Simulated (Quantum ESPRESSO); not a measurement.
**B K ELNES/XANES of Be2B (Fm-3m) from DFT**

Aim: the near-edge shape at the B K edge of Be2B (Fm-3m), and what the core hole does to it.

Calculated with Quantum ESPRESSO 7.5; X-ray absorption near-edge structure, plane-wave PAW LDA, one-electron final states by a Lanczos continued fraction.

## 1. The starting structure

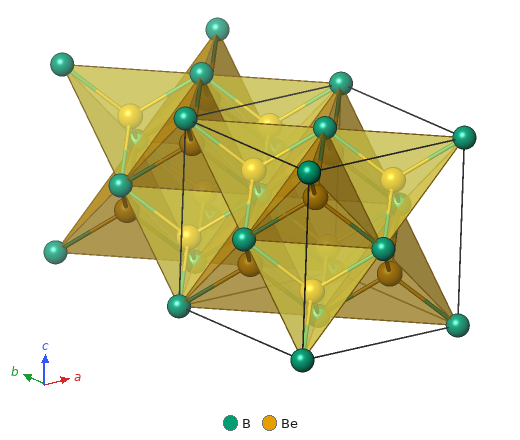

Start, viewed from a free direction; boron teal, beryllium orange. 1×2×1 cells are drawn. This picture shows the conventional cell, with its axes. Some periodic images of atoms are drawn too.

## 2. The field without a hole

A plain self-consistent run shows whether there is a gap, which decides the set-up of the core-hole run.

The input, scf.in:

```
&control
   calculation='scf', prefix='x', pseudo_dir='../pp', outdir='tmp', tprnfor=.true.
/
&system
   ibrav=0, nat=3, ntyp=2, nbnd=8
   ecutwfc=57, ecutrho=350
   occupations='smearing', smearing='mv', degauss=0.015
/
&electrons
   conv_thr=3.0e-08, electron_maxstep=120
   mixing_beta=0.5
/
ATOMIC_SPECIES
B3 1.0 B.lda-n-kjpaw.UPF
Be 1.0 Be.lda-n-kjpaw.UPF
CELL_PARAMETERS angstrom
  0.00000000 2.33500000 2.33500000
  2.33500000 0.00000000 2.33500000
  2.33500000 2.33500000 0.00000000
ATOMIC_POSITIONS crystal
B3   0.00000000 0.00000000 0.00000000
Be   0.75000000 0.75000000 0.75000000
Be   0.25000000 0.25000000 0.25000000
K_POINTS automatic
10 10 10 0 0 0
```

The input, B.lda-n-kjpaw.ld1.in:

```
&input
   title='B', zed=5., rel=1, iswitch=3, dft='PZ',
   config='[He] 2s2 2p1'
/
&inputp
   file_pseudopw='B.lda-n-kjpaw.UPF', author='',
   lpaw=.true.,
   pseudotype=3,
   lloc=-1,
   rcloc=1.2,
   which_augfun='PSQ',
   rmatch_augfun_nc=.true.,
   nlcc=.true.,
   new_core_ps=.true.,
   rcore=0.9,
   tm=.true.,
   lgipaw_reconstruction=.true., use_paw_as_gipaw=.true.
/
4
2S  1  0  2.00  0.00  1.00  1.20  0.0
2S  1  0  0.00  3.00  1.00  1.20  0.0
2P  2  1  1.00  0.00  1.00  1.40  0.0
2P  2  1  0.00  1.50  1.00  1.40  0.0
```

The input, Be.lda-n-kjpaw.ld1.in:

```
&input
   title='Be', zed=4., rel=1, iswitch=3, dft='PZ',
   config='[He] 2s2 2p0'
/
&inputp
   file_pseudopw='Be.lda-n-kjpaw.UPF', author='',
   lpaw=.true.,
   pseudotype=3,
   lloc=-1,
   rcloc=0.9,
   which_augfun='PSQ',
   rmatch_augfun_nc=.true.,
   nlcc=.true.,
   new_core_ps=.true.,
   rcore=1.2,
   tm=.true.,
   lgipaw_reconstruction=.true., use_paw_as_gipaw=.true.
/
4
2S  1  0  2.00  0.00  1.40  1.80  0.0
2S  2  0  0.00  6.50  1.40  1.80  0.0
2P  2  1  0.00  0.00  1.70  1.80  0.0
2P  2  1  0.00  6.30  1.70  1.80  0.0
```

Started as:

```console
$ OMP_NUM_THREADS=1 mpirun --oversubscribe --bind-to none -np 4 pw.x -nk 4 -in scf.in > scf.out
```

The program printed:

```text
     [... banner and references ...]
using ibrav=0 with symmetry is DISCOURAGED, use correct ibrav instead

     G-vector sticks info
     --------------------

     Using Slab Decomposition

     bravais-lattice index     =            0
     lattice parameter (alat)  =       6.2402  a.u.
     unit-cell volume          =     171.8254 (a.u.)^3
     number of atoms/cell      =            3
     number of atomic types    =            2
     number of electrons       =         7.00
     number of Kohn-Sham states=            8
     kinetic-energy cutoff     =      57.0000  Ry
     charge density cutoff     =     350.0000  Ry
     scf convergence threshold =      3.0E-08
     mixing beta               =       0.5000
     number of iterations used =            8  plain     mixing
     Exchange-correlation= SLA  PZ   NOGX NOGC
                           (   1   1   0   0   0   0   0)

     celldm(1)=   6.240232  celldm(2)=   0.000000  celldm(3)=   0.000000
     celldm(4)=   0.000000  celldm(5)=   0.000000  celldm(6)=   0.000000

     crystal axes: (cart. coord. in units of alat)
               a(1) = (   0.000000   0.707107   0.707107 )
               a(2) = (   0.707107   0.000000   0.707107 )
               a(3) = (   0.707107   0.707107   0.000000 )

     reciprocal axes: (cart. coord. in units 2 pi/alat)
               b(1) = ( -0.707107  0.707107  0.707107 )
               b(2) = (  0.707107 -0.707107  0.707107 )
               b(3) = (  0.707107  0.707107 -0.707107 )

     ../pp/B.lda-n-kjpaw.UPF
     Pseudo is Projector augmented-wave + core cor, Zval =  3.0
     Shape of augmentation charge: PSQ
     Using radial grid of 1059 points,  4 beta functions with:
                l(1) =   0
                l(2) =   0
                l(3) =   1
                l(4) =   1
     Q(r) pseudized with 0 coefficients

     PseudoPot. #2 for Be:     Pseudo is Projector augmented-wave + core cor, Zval =  2.0

     atomic species   valence    mass     pseudopotential
     B3                3.00     1.00000     B ( 1.00)
     Be                2.00     1.00000     Be( 1.00)

     48 Sym. Ops., with inversion, found

   Cartesian axes

     site n.     atom                  positions (alat units)
         1        B3     tau(   1) = (   0.0000000   0.0000000   0.0000000  )
         2        Be     tau(   2) = (   1.0606602   1.0606602   1.0606602  )
         3        Be     tau(   3) = (   0.3535534   0.3535534   0.3535534  )

     number of k points=    47  Marzari-Vanderbilt smearing, width (Ry)=  0.0150
                       cart. coord. in units 2pi/alat
        k(    1) = (   0.0000000   0.0000000   0.0000000), wk =   0.0020000
        k(    2) = (   0.0707107   0.0707107  -0.0707107), wk =   0.0160000
        k(    3) = (   0.1414214   0.1414214  -0.1414214), wk =   0.0160000
        k(    4) = (   0.2121320   0.2121320  -0.2121320), wk =   0.0160000
        k(    5) = (   0.2828427   0.2828427  -0.2828427), wk =   0.0160000
[...]
k(   45) = (  -0.1414214  -0.4242641   0.7071068), wk =   0.0480000
        k(   46) = (  -0.0707107  -0.3535534   0.6363961), wk =   0.0480000
        k(   47) = (  -0.7071068   0.2828427   0.0000000), wk =   0.0240000

     Dense  grid:    18907 G-vectors     FFT dimensions: (  40,  40,  40)

     Smooth grid:     9841 G-vectors     FFT dimensions: (  30,  30,  30)

     Initial potential from superposition of free atoms

     starting charge       6.9995, renormalised to       7.0000
     Starting wfcs are   12 randomized atomic wfcs
     Checking if some PAW data can be deallocated...

     per-process dynamical memory:    19.4 Mb

     Self-consistent Calculation

     iteration #  1     ecut=    57.00 Ry     beta= 0.50
     Davidson diagonalization with overlap
     ethr =  1.00E-02,  avg # of iterations =  3.7

     total energy              =     -23.81789477 Ry
[...]
total energy              =     -23.85165617 Ry
     estimated scf accuracy    <       0.00000045 Ry

     iteration #  9     ecut=    57.00 Ry     beta= 0.50
     Davidson diagonalization with overlap
     ethr =  6.48E-09,  avg # of iterations =  2.0

     total energy              =     -23.85165628 Ry
     estimated scf accuracy    <       0.00000046 Ry

     iteration # 10     ecut=    57.00 Ry     beta= 0.50
     Davidson diagonalization with overlap
     ethr =  6.48E-09,  avg # of iterations =  1.2

     End of self-consistent calculation

          k = 0.0000 0.0000 0.0000 (  1243 PWs)   bands (ev):

    -4.8063   8.7179   8.7179   8.7179  10.3457  10.3457  10.3457  16.2174

          k = 0.0707 0.0707-0.0707 (  1255 PWs)   bands (ev):

    -4.6553   7.1297   8.2241   8.2241  10.9410  10.9410  11.5990  16.1756

          k = 0.1414 0.1414-0.1414 (  1266 PWs)   bands (ev):

    -4.2037   4.9066   7.5268   7.5268  11.6770  11.6771  12.8809  16.1948

          k = 0.2121 0.2121-0.2121 (  1254 PWs)   bands (ev):

    -3.4595   2.7833   7.0096   7.0096  11.7192  11.7193  13.6882  16.3321

          k = 0.2828 0.2828-0.2828 (  1251 PWs)   bands (ev):

    -2.4611   0.9256   6.7100   6.7100  11.3962  11.3962  14.1287  16.4956

          k =-0.3536-0.3536 0.3536 (  1224 PWs)   bands (ev):

[...]
k = 0.1414-0.0000 0.0000 (  1255 PWs)   bands (ev):

[...]
k = 0.2121 0.0707-0.0707 (  1264 PWs)   bands (ev):

[...]
k =-0.2828-0.4243 0.4243 (  1235 PWs)   bands (ev):

[...]
k =-0.2121-0.3536 0.3536 (  1240 PWs)   bands (ev):

[...]
k =-0.1414-0.2828 0.2828 (  1255 PWs)   bands (ev):

[...]
k =-0.0707-0.2121 0.2121 (  1260 PWs)   bands (ev):

[...]
k = 0.0000-0.1414 0.1414 (  1261 PWs)   bands (ev):

[...]
k = 0.2828-0.0000 0.0000 (  1263 PWs)   bands (ev):

[...]
k = 0.0000-0.2828 0.2828 (  1259 PWs)   bands (ev):

[...]
k = 0.4950 0.0707-0.0707 (  1250 PWs)   bands (ev):

[...]
k = 0.5657-0.0000 0.0000 (  1258 PWs)   bands (ev):

[...]
k = 0.0000-0.5657 0.5657 (  1248 PWs)   bands (ev):

[...]
k =-0.7071 0.0000 0.0000 (  1234 PWs)   bands (ev):

[...]
k = 0.2828 0.1414 0.0000 (  1265 PWs)   bands (ev):

[...]
k = 0.3536 0.2121-0.0707 (  1257 PWs)   bands (ev):

[...]
k = 0.4243 0.1414-0.0000 (  1260 PWs)   bands (ev):

[...]
k = 0.0000-0.2828 0.4243 (  1244 PWs)   bands (ev):

[...]
k =-0.0000-0.4243 0.5657 (  1252 PWs)   bands (ev):

[...]
k =-0.7071 0.1414 0.0000 (  1250 PWs)   bands (ev):

[...]
k =-0.1414-0.4243 0.7071 (  1231 PWs)   bands (ev):

    -1.0745   1.8964   2.8893   3.7327  12.7448  13.4731  14.5233  18.7092

          k =-0.0707-0.3536 0.6364 (  1236 PWs)   bands (ev):

    -0.4891   1.4106   2.7565   3.2721  12.9063  14.1555  15.3814  16.2404

          k =-0.7071 0.2828 0.0000 (  1234 PWs)   bands (ev):

    -0.3218   2.0381   2.3343   2.6934  12.6726  13.5659  16.0160  16.3159

     the Fermi energy is     6.0264 ev

!    total energy              =     -23.85165634 Ry
     total all-electron energy =      -107.650820 Ry
     estimated scf accuracy    <       0.00000002 Ry
     smearing contrib. (-TS)   =       0.00013045 Ry
     internal energy E=F+TS    =     -23.85178679 Ry

     The total energy is F=E-TS. E is the sum of the following terms:
     one-electron contribution =       6.05040951 Ry
     hartree contribution      =       0.59470592 Ry
     xc contribution           =      -6.11843432 Ry
     ewald contribution        =     -12.00076256 Ry
     one-center paw contrib.   =     -12.37770533 Ry

     convergence has been achieved in  10 iterations

     Forces acting on atoms (cartesian axes, Ry/au):

     atom    1 type  1   force =     0.00000000   -0.00000000   -0.00000000
     atom    2 type  2   force =    -0.00000000    0.00000000    0.00000000
     atom    3 type  2   force =     0.00000000   -0.00000000   -0.00000000

     Total force =     0.000000     Total SCF correction =     0.000000

     XML data file, charge density, pseudopotentials, collected wavefunctions

=------------------------------------------------------------------------------=
   JOB DONE.
=------------------------------------------------------------------------------=
```

The job ended after 3.2 s (4 MPI ranks of Intel Xeon Platinum 8488C (Sapphire Rapids), shared host; peak memory 0.06 GiB).

Absorbing atoms carry a label of their own (element plus a letter or digit), as the spectrum program needs them as separate species.

The mesh shows no gap, so the system is treated as a metal and the core electron is put at the Fermi level (neutral cell).

## 3. Spectrum without a core hole, B atom 1

Without a hole the spectrum is the empty density of states of the right symmetry on the absorber, weighted by matrix elements. It needs only the small cell and serves as the baseline.

The absorber has 8 Be at 2.02 Å (cubic, site symmetry m-3m).

The input, xspectra.in:

```
&input_xspectra
   calculation='xanes_dipole', edge='K'
   prefix='x', outdir='tmp', xiabs=1, xe0=6.0264
   xonly_plot=.false., x_save_file='xanes.sav'
   xniter=3000, xcheck_conv=20, xerror=0.005
   xcoordcrys=.false., xepsilon(1)=1, xepsilon(2)=0, xepsilon(3)=0
/
&plot
   xnepoint=413, xemin=-10, xemax=45, terminator=.true., cut_occ_states=.true.
   xgamma=0.4
/
&pseudos
   filecore='../B.wfc'
/
&cut_occ
   cut_desmooth=0.1, cut_stepl=0.05, cut_stepu=0.05, cut_ierror=1e-5
/
11 11 11 0 0 0
```

Started as:

```console
$ OMP_NUM_THREADS=1 mpirun --oversubscribe --bind-to none -np 4 xspectra.x -nk 4 -in xspectra.in > xspectra.out
```

The program printed:

```text
     [... banner and references ...]
Reading input_file

     calculation: xanes_dipole

     xepsilon  [cartesian coordinates]:   1.000000   0.000000   0.000000

     xonly_plot: FALSE
        => complete calculation: Lanczos + spectrum plot

     filecore (core-wavefunction file): ../B.wfc

     main plot parameters:
        cut_occ_states: TRUE
        gamma_mode:  constant
        -> using xgamma [eV]:  0.40
        xemin [eV]: -10.00
        xemax [eV]:  45.00
        xnepoint:  413
        xe0 [eV]:   6.026400 (energy zero read in input file)

[...]
Results of STEP 1 successfully written in x_save_file
     x_save_file name:
     ->  xanes.sav
     x_save_file version:  2

     ... End STEP 1 ...

     ... Begin STEP 2 ...

     The spectrum is calculated using the following parameters:
        xe0 [eV]:    6.0264
        the occupied states are elimintate from the spectrum
        xemin [eV]: -10.00
        xemax [eV]:  45.00
        xnepoint:  413
        constant broadening parameter [eV]:    0.400
        Core level energy [eV]:  -188.0
         (from electron binding energy of neutral atoms in X-ray data booklet)

     Cross-section successfully written in xanes.dat

     ... End STEP 2 ...

                                END JOB XSpectra
```

Run time: 28 s. Hardware: 4 MPI ranks; peak memory 0.13 GiB.

The B K spectrum, B atom 1, no core hole (energy from the energy zero of the input (xe0, at the border of filled and empty states); intensity scaled to a mean of 1 over the first 20 eV; the points at xe0, where the cut of filled states can leave a spike, are interpolated):

```
E (eV)  intensity
  -2.0       0.05
  -0.5       0.22
   1.0       0.75
   2.5       0.28
   4.0       0.14
   5.5       0.49
   7.0       0.67
   8.5       0.79
  10.0       1.02
  11.5       1.34
  13.0       1.49
  14.5       2.05
  16.0       1.77
  17.5       1.27
  19.0       0.73
  20.5       0.59
  22.0       0.38
  23.5       0.62
  25.0       0.93
  26.5       0.77
  28.0       0.51
  29.5       0.38
  31.0       0.43
```

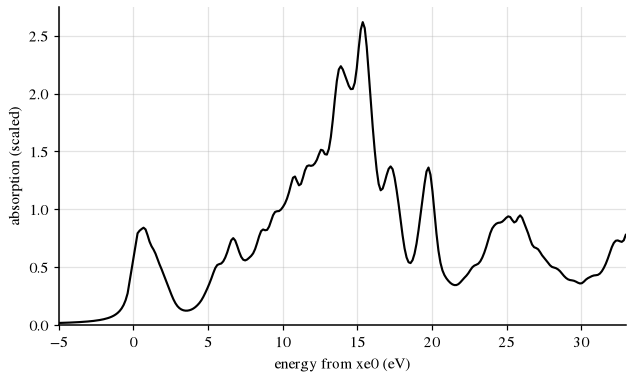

The B K edge, B atom 1, no core hole: main maxima at 12.6, 13.9 and 15.4 eV.

Main maxima below 24 eV (height): 0.7 eV (0.84), 10.8 eV (1.28), 12.6 eV (1.51), 13.9 eV (2.24), 15.4 eV (2.62), 17.2 eV (1.37) and 19.8 eV (1.36). A K edge sees empty p states on the absorber.

## 4. Another broadening

The final state's lifetime shortens with energy, so measured features broaden above the edge; the saved Lanczos coefficients are redrawn with a width that grows.

The input, xspectra_plot.in:

```
&input_xspectra
   calculation='xanes_dipole', edge='K'
   prefix='x', outdir='tmp', xiabs=1, xe0=6.0264
   xonly_plot=.true., x_save_file='xanes.sav'
   xniter=3000, xcheck_conv=20, xerror=0.005
   xcoordcrys=.false., xepsilon(1)=1, xepsilon(2)=0, xepsilon(3)=0
/
&plot
   xnepoint=413, xemin=-10, xemax=45, terminator=.true., cut_occ_states=.true.
   gamma_mode='variable', gamma_energy(1)=4, gamma_energy(2)=25, gamma_value(1)=0.3, gamma_value(2)=2.5
/
&pseudos
   filecore='../B.wfc'
/
&cut_occ
   cut_desmooth=0.1, cut_stepl=0.05, cut_stepu=0.05, cut_ierror=1e-5
/
11 11 11 0 0 0
```

Started as:

```console
$ OMP_NUM_THREADS=1 xspectra.x -in xspectra_plot.in > xspectra_plot.out
```

The program printed:

```text
     [... banner and references ...]
Reading input_file
     -------------------------------------------------------------------------

     calculation: xanes_dipole

     xonly_plot: TRUE
        => only the spectrum plot

     main plot parameters:
        cut_occ_states: TRUE
        gamma_mode:  variable
        -> first, constant up to point ( 4.00, 0.30) [eV]
        -> then, linear up to point (25.00, 2.50) [eV]
        -> finally, constant up to xemax
        xemin [eV]: -10.00
        xemax [eV]:  45.00
        xnepoint:  413
[...]
xemin [eV]: -10.00
        xemax [eV]:  45.00
        xnepoint:  413
        energy-dependent broadening parameter:
         -> first, constant up to point ( 4.00, 0.30) [eV]
         -> then, linear up to point (25.00, 2.50) [eV]
         -> finally, constant up to xemax
        Core level energy [eV]:  -188.0
         (from electron binding energy of neutral atoms in X-ray data booklet)

     Cross-section successfully written in xanes.dat

     -------------------------------------------------------------------------
                                END JOB XSpectra
     -------------------------------------------------------------------------
[key lines of the parts left out:]
Fermi level [eV]:   6.3045
```

The job ended after 10 s (1 MPI rank; peak memory 0.13 GiB).

With a Lorentzian half width 0.3 eV up to 4 eV, rising linearly to 2.5 eV at 25 eV, the maxima are 0.7 eV (0.99), 6.7 eV (0.74) and 14.6 eV (1.86).

## 5. Supercell without a hole, the energy reference

The photon energy needs a difference of total energies, so the cell and mesh of the coming hole run are first run without a hole.

The input, scf.in:

```
&control
   calculation='scf', prefix='x', pseudo_dir='../pp', outdir='tmp', tprnfor=.true.
/
&system
   ibrav=0, nat=18, ntyp=2, nbnd=26
   ecutwfc=57, ecutrho=350
   occupations='smearing', smearing='mv', degauss=0.015
/
&electrons
   conv_thr=1.8e-07, electron_maxstep=120
   mixing_beta=0.5
/
ATOMIC_SPECIES
B 1.0 B.lda-n-kjpaw.UPF
Be 1.0 Be.lda-n-kjpaw.UPF
CELL_PARAMETERS angstrom
  2.33500000 4.67000000 2.33500000
  4.67000000 -2.33500000 -2.33500000
  -2.33500000 4.67000000 -2.33500000
ATOMIC_POSITIONS crystal
B    0.00000000 0.00000000 0.00000000
B    0.50000000 0.33333333 0.16666667
B    0.00000000 0.66666667 0.33333333
B    0.00000000 0.33333333 0.66666667
B    0.50000000 0.66666667 0.83333333
B    0.50000000 0.00000000 0.50000000
Be   0.12500000 0.00000000 0.62500000
Be   0.62500000 0.33333333 0.79166667
Be   0.12500000 0.66666667 0.95833333
Be   0.12500000 0.33333333 0.29166667
Be   0.62500000 0.66666667 0.45833333
Be   0.62500000 0.00000000 0.12500000
Be   0.37500000 0.00000000 0.87500000
Be   0.87500000 0.33333333 0.04166667
Be   0.37500000 0.66666667 0.20833333
Be   0.37500000 0.33333333 0.54166667
Be   0.87500000 0.66666667 0.70833333
Be   0.87500000 0.00000000 0.37500000
K_POINTS automatic
5 5 5 0 0 0
```

Started as:

```console
$ OMP_NUM_THREADS=1 mpirun --oversubscribe --bind-to none -np 4 pw.x -nk 4 -in scf.in > scf.out
```

The program printed:

```text
     [... banner and references ...]
[banner, memory and clock lines left out]
Found identity + ( -0.5000  0.3333  0.1667) symmetry
     This is a supercell, fractional translations are disabled
     using ibrav=0 with symmetry is DISCOURAGED, use correct ibrav instead

     G-vector sticks info

     bravais-lattice index     =            0
     lattice parameter (alat)  =      10.8084  a.u.
     unit-cell volume          =    1030.9521 (a.u.)^3
[...]
atom    1 type  1   force =     0.00000000    0.00000000    0.00000000
     atom    2 type  1   force =     0.00000032    0.00000000   -0.00000032
     atom    3 type  1   force =    -0.00000015   -0.00000000    0.00000015
[...]
atom   17 type  2   force =     0.00004930   -0.00100656    0.00004787
     atom   18 type  2   force =     0.00004954   -0.00100738    0.00004954

     Total force =     0.003495     Total SCF correction =     0.000011

     XML data file, charge density, pseudopotentials, collected wavefunctions
[key lines of the parts left out:]
!    total energy              =    -143.11132555 Ry
the Fermi energy is     6.0223 ev
convergence has been achieved in  15 iterations
```

Wall time 63 s (4 MPI ranks); peak memory 0.19 GiB.

Reference energy: -8788.003 eV with the cores included.

[end of part 1 of 3]

[Banner, clock and machine lines of the logs are left out without a mark of their own.]

[Logs are printed without paths, hosts, clocks, repeated set-up lines and the standing remarks that a program may print on its own settings, such as how far it seeks lower states.]

[Hosts, paths, dates, database ids (printed as entryN), source tags and the programs' standing remarks are cut or masked in the printed files.]

[Lists of maxima count a maximum above −3 eV only where it reaches 4 % of the highest in the window and stands out from its surroundings by 2 % of it (1.5 % where it reaches 55 %); shoulders and weaker maxima are passed over, and of the rest the first, up to two pre-edge ones and the few strongest are named.]
